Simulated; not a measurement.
## Two runs on Si

System: Si (C2/m, 2 atoms in the cell).
Method of the first run: DFT LDA, scalar-relativistic, plane waves, PAW, no spin polarisation.

The structure derives from a Materials Project entry. Text and figures count atoms from 1; the logs count them from 0 in places.

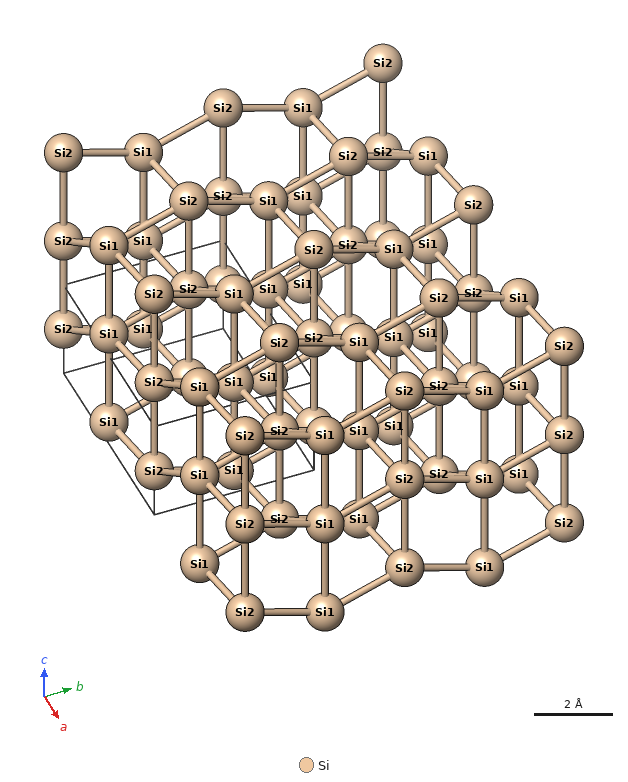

**Figure 1.** The input geometry (ball-and-stick view of the cell 2 times as large as that of the calculation, set on its symmetry axes, repeated 2 × 2 × 3, seen at an oblique angle; atoms are numbered from 1 in the order of the input). Near neighbours in the crystal (not all of them lie inside the picture): Si has 6 Si at 2.38 to 2.62 Å.

### Input, the first run
```yaml
crystal:
  lattice:
    - [-2.3824154563, 2.2845180139, 1.1266180725]
    - [2.3824154563, -2.4803128987, 1.4839803909]
    - [2.3824154563, 2.4803128987, -1.4839803909]
  atoms:
    - { symbol: Si, position: [0.25, 0.75, 0.5] }
    - { symbol: Si, position: [0.5, 0.5, 0.0] }
basis:
  ecutwfc: 420
kpoints:
  mp_grid: { grid: [26, 26, 26] }
hamiltonian:
  xc: lda
scf:
  occupations: { method: gaussian, width: 0.15 }
output:
  forces: true
  stress: true
  eigenvalues: true
```

Command:
```bash
dft run input.yaml --threads 1 --pin off --max-ram 2560MiB --backend cpu --events-out ev --progress --plain --runs-dir out
```

Hardware: 1 thread of Intel Xeon @ 2.50GHz (Skylake/Cascade Lake), 189 GiB of memory available, shared host.

### Output, shortened to warnings, some set-up lines, iterations and results (the first run)
```
Basis set: ecut = 420 eV, 573 PW (Γ)
Symmetry: 4 space group operations
k-points: 4578 of 17576
Initial density: superposition of atomic densities (neutral atoms: chi_scale 0, normalization atom), corrected by the library's trained network
[...]
SCF iter   1: F=—  HF=-1216.765521 eV  |F-HF|=—  |Δ(HF+E_count)|=         —  Δρ=4.80e-3  dr2=5.75e-3  ethr=1.77e-3  ⟨swp⟩=5.0  Hψ=291163  notcnv=0
SCF iter   2: F=—  HF=-1216.763774 eV  |F-HF|=—  |Δ(HF+E_count)|=   1.75e-3  Δρ=2.81e-3  dr2=2.05e-3  ethr=7.18e-5  ⟨swp⟩=1.0  Hψ=73269  notcnv=0
SCF iter   3: F=—  HF=-1216.762885 eV  |F-HF|=—  |Δ(HF+E_count)|=   8.89e-4  Δρ=1.44e-4  dr2=5.57e-6  ethr=2.56e-5  ⟨swp⟩=2.0  Hψ=54511  notcnv=0
SCF iter   4: F=—  HF=-1216.762882 eV  |F-HF|=—  |Δ(HF+E_count)|=   3.05e-6  Δρ=3.77e-5  dr2=5.12e-7  ethr=6.96e-8  ⟨swp⟩=2.5  Hψ=53429  notcnv=0
SCF iter   5: F=-1216.762882 eV  HF=-1216.762882 eV  |F-HF|=1.54e-8  |Δ(HF+E_count)|=   2.04e-7  Δρ=7.37e-6  dr2=2.34e-8  ethr=6.40e-9  ⟨swp⟩=2.1  Hψ=53950  notcnv=0
SCF iter   6: F=-1216.762882 eV  HF=-1216.762882 eV  |F-HF|=1.19e-9  |Δ(HF+E_count)|=   8.29e-9  Δρ=2.09e-6  dr2=1.91e-9  ethr=2.93e-10  ⟨swp⟩=2.5  Hψ=134799  notcnv=0
SCF 1 converged in 6 iterations: F = -1216.762882 eV  dr2 = 1.91e-9
SCF converged after 6 iterations
Free energy (F): -1216.762882 eV
Harris-Foulkes:  -1216.762882 eV  (|F-HF|=1.19e-9)
Internal energy: -1216.754519 eV  (E = F + TS)
E sigma→0 (E₀):  -1216.758700 eV
Entropy (-TS):   -0.008363 eV (-4.181 meV/atom)
Fermi energy:    9.939226 eV
--- Per-component energies (eV) ---
  E_band       = 35.226850
  E_kinetic    = 83.724115
  E_local      = -4.636586  (includes V_loc(G=0)·N_el)
  E_nonlocal   = 53.457800
  E_hartree    = 2.359142
  E_xc         = -111.658010
  E_vxc        = -96.877205  (∫ρ·V_xc dr)
  E_paw        = -971.634249  (= ΣΔE_a)
  E_vpaw       = -5.159599  (= ΣTr[D̂ρ^β])
  E_aug_tail   = 0.000012  (compensation charges beyond the density's cutoff)
  E_ewald      = -268.535404
  E_core_change = 0.168661  (= ΣΔE_core)
  E_smearing   = -0.008363  (= −TS)
  E_closure    = 0.000000  (closes the sum)
  Σ components = -1216.762882   (vs F -1216.762882, Δ=0.00e0)
--- Forces (eV/Å), atoms counted from 1 ---
  atom   1  Si     0.00000000     0.35419859     0.15509859
  atom   2  Si    -0.00000000    -0.35419859    -0.15509859
  max |Σ_I F_I| component: 2.78e-17 eV/Å
--- Stress (GPa, compression-positive) ---
       -0.923819       0.000000       0.000000
        0.000000       3.301673       7.575276
        0.000000       7.575276       0.332668
  P = ⅓ Tr σ = 0.9035 GPa (9.035 kbar)
```

For the second run the input was changed thus:
```diff
-    - [-2.3824154563, 2.2845180139, 1.1266180725]
-    - [2.3824154563, -2.4803128987, 1.4839803909]
-    - [2.3824154563, 2.4803128987, -1.4839803909]
+    - [-2.3824154563, 2.4680430859, 1.4615856856]
+    - [2.3824154563, -2.2967878267, 1.1490127778]
+    - [2.3824154563, 2.2967878267, -1.1490127778]
```

Predict how the results change.

With the same functional and potentials, the second run lies 13.1 meV per atom lower. The pressure goes from 0.90 to 0.62 GPa. The largest force goes from 0.387 to 0.316 eV/Å. The number of SCF iterations is the same. The plane waves at Γ go from 573 to 575.

### Output, shortened to warnings, some set-up lines, iterations and results (the second run)
```
Basis set: ecut = 420 eV, 575 PW (Γ)
Symmetry: 4 space group operations
k-points: 4578 of 17576
Initial density: superposition of atomic densities (neutral atoms: chi_scale 0, normalization atom), corrected by the library's trained network
[...]
SCF iter   1: F=—  HF=-1216.791687 eV  |F-HF|=—  |Δ(HF+E_count)|=         —  Δρ=4.79e-3  dr2=5.71e-3  ethr=1.77e-3  ⟨swp⟩=5.0  Hψ=290548  notcnv=0
SCF iter   2: F=—  HF=-1216.789948 eV  |F-HF|=—  |Δ(HF+E_count)|=   1.74e-3  Δρ=2.80e-3  dr2=2.04e-3  ethr=7.14e-5  ⟨swp⟩=1.0  Hψ=73280  notcnv=0
SCF iter   3: F=—  HF=-1216.789064 eV  |F-HF|=—  |Δ(HF+E_count)|=   8.84e-4  Δρ=1.43e-4  dr2=5.54e-6  ethr=2.55e-5  ⟨swp⟩=2.0  Hψ=54502  notcnv=0
SCF iter   4: F=—  HF=-1216.789061 eV  |F-HF|=—  |Δ(HF+E_count)|=   2.93e-6  Δρ=3.67e-5  dr2=4.76e-7  ethr=6.93e-8  ⟨swp⟩=2.5  Hψ=53331  notcnv=0
SCF iter   5: F=-1216.789061 eV  HF=-1216.789061 eV  |F-HF|=1.35e-8  |Δ(HF+E_count)|=   1.91e-7  Δρ=7.05e-6  dr2=2.09e-8  ethr=5.95e-9  ⟨swp⟩=2.1  Hψ=54028  notcnv=0
SCF iter   6: F=-1216.789061 eV  HF=-1216.789061 eV  |F-HF|=1.19e-9  |Δ(HF+E_count)|=   7.42e-9  Δρ=1.95e-6  dr2=1.81e-9  ethr=2.61e-10  ⟨swp⟩=2.4  Hψ=134700  notcnv=0
SCF 1 converged in 6 iterations: F = -1216.789061 eV  dr2 = 1.81e-9
SCF converged after 6 iterations
Free energy (F): -1216.789061 eV
Harris-Foulkes:  -1216.789061 eV  (|F-HF|=1.19e-9)
Internal energy: -1216.781201 eV  (E = F + TS)
E sigma→0 (E₀):  -1216.785131 eV
Entropy (-TS):   -0.007859 eV (-3.930 meV/atom)
Fermi energy:    9.918124 eV
--- Per-component energies (eV) ---
  E_band       = 35.104511
  E_kinetic    = 83.656462
  E_local      = -4.694081  (includes V_loc(G=0)·N_el)
  E_nonlocal   = 53.432519
  E_hartree    = 2.357135
  E_xc         = -111.625558
  E_vxc        = -96.838356  (∫ρ·V_xc dr)
  E_paw        = -971.640423  (= ΣΔE_a)
  E_vpaw       = -5.166342  (= ΣTr[D̂ρ^β])
  E_aug_tail   = 0.000012  (compensation charges beyond the density's cutoff)
  E_ewald      = -268.435928
  E_core_change = 0.168661  (= ΣΔE_core)
  E_smearing   = -0.007859  (= −TS)
  E_closure    = 0.000000  (closes the sum)
  Σ components = -1216.789061   (vs F -1216.789061, Δ=0.00e0)
--- Forces (eV/Å), atoms counted from 1 ---
  atom   1  Si     0.00000000    -0.28937653     0.12584366
  atom   2  Si     0.00000000     0.28937653    -0.12584366
  max |Σ_I F_I| component: 0.00e0 eV/Å
--- Stress (GPa, compression-positive) ---
       -1.044614       0.000000       0.000000
        0.000000       2.572341      -7.165710
        0.000000      -7.165710       0.331118
  P = ⅓ Tr σ = 0.6196 GPa (6.196 kbar)
```

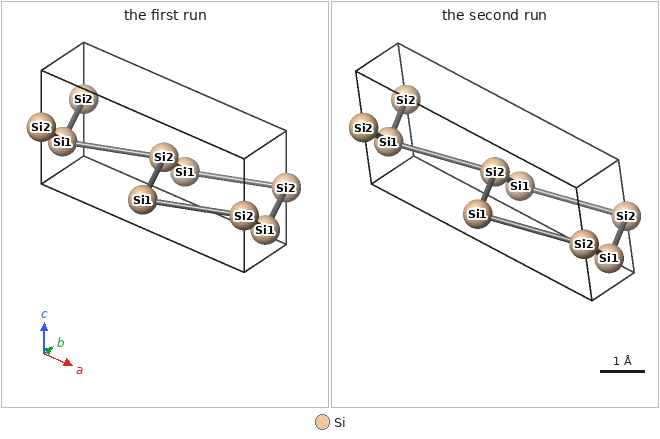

**Figure 2.** The two input geometries at one scale (ball-and-stick view of the cell 2 times as large as that of the calculation, set on its symmetry axes, seen slightly off an axis). No atom moves by more than 0.005 Å relative to the cell. The volume changes by +0.1 %, with a 5.094 → 5.737 Å (+12.6 %), b stays at 4.765 Å, c 2.618 → 2.616 Å (−0.1 %), β 112.0° → 124.4°. Among the contacts that change: Si1–Si2 2.570 → 2.392 Å.

### The two runs side by side

| quantity | the first run | the second run |
| --- | --- | --- |
| outcome | converged | converged |
| free energy per atom (eV) | −608.3814 | −608.3945 |
| energy per atom, smearing taken to zero (eV) | −608.3794 | −608.3926 |
| gap on the mesh (eV) | 0.00 | 0.00 |
| pressure (GPa) | 0.90 | 0.62 |
| volume per atom (Å³) | 14.73 | 14.75 |
| largest force (eV/Å) | 0.387 | 0.316 |
| SCF iterations | 6 | 6 |
| irreducible k-points | 4578 | 4578 |
| plane waves at Γ | 573 | 575 |
| wall time (shared host) | 3 min | 2.6 min |
